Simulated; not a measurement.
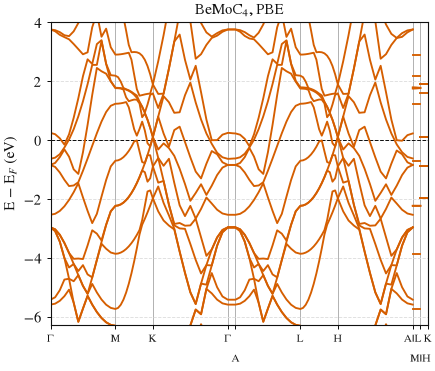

Band structure. Energies are counted from the Fermi level.

Which Bravais lattice do the labels of the path belong to?

Answer. A hexagonal (primitive) lattice: the path Γ–M–K–Γ–A–L–H–A|L–M|H–K runs through the special points of its Brillouin zone.

The input:

```
crystal:
  lattice:
    - [2.477622578, 0.0, 0.0]
    - [-1.238811289, 2.1456840935, 0.0]
    - [0.0, 0.0, 18.2209217487]
  atoms:
    - { symbol: Be, position: [0.0, 0.0, 0.5] }
    - { symbol: Mo, position: [0.0, 0.0, 0.0] }
    - { symbol: C, position: [0.6666666667, 0.3333333333, 0.2625447847] }
    - { symbol: C, position: [0.3333333333, 0.6666666667, 0.7374552153] }
    - { symbol: C, position: [0.3333333333, 0.6666666667, 0.2625447847] }
    - { symbol: C, position: [0.6666666667, 0.3333333333, 0.7374552153] }
basis:
  ecutwfc: 420
kpoints:
  mp_grid: { grid: [18, 18, 2] }
  band_path:
    path:
      - [[0.0, 0.0, 0.0], [0.5, 0.0, 0.0], [0.33333333, 0.33333333, 0.0], [0.0, 0.0, 0.0], [0.0, 0.0, 0.5], [0.5, 0.0, 0.5], [0.33333333, 0.33333333, 0.5], [0.0, 0.0, 0.5]]
      - [[0.5, 0.0, 0.5], [0.5, 0.0, 0.0]]
      - [[0.33333333, 0.33333333, 0.5], [0.33333333, 0.33333333, 0.0]]
    npoints: 14
hamiltonian:
  xc: pbe
scf:
  occupations: { method: gaussian, width: 0.1 }
  n_extra_bands: 15
output:
  forces: true
  stress: true
  eigenvalues: true
  populations: true
  dos: { projected: true, de: 0.02, nscf_kmesh: { grid: [22, 22, 3] } }
  bader: true
  write_density: true
  write_potential: true
  elf: true
  volumetric_format: npy
```

Launched with:
```bash
dft run input.yaml --threads 1 --pin off --max-ram 2560MiB --backend cpu --events-out ev --progress --plain --runs-dir out
```

Is there a gap at the Fermi level?

Answer. A metal: 5 bands cross the Fermi level along this path.

Which levels at A lie nearest to the Fermi level?

Answer. At A the nearest levels lie 0.62 eV below and 0.23 eV above the Fermi level.

The structure is an invented one, so it need not be a known or stable phase.

The PBE single point behind this (6 atoms in its input) took 37 s of wall time on one thread of Intel Xeon 6975P-C (Granite Rapids), with a peak memory of 0.56 GiB. The host was shared with other jobs. The program was a development build.
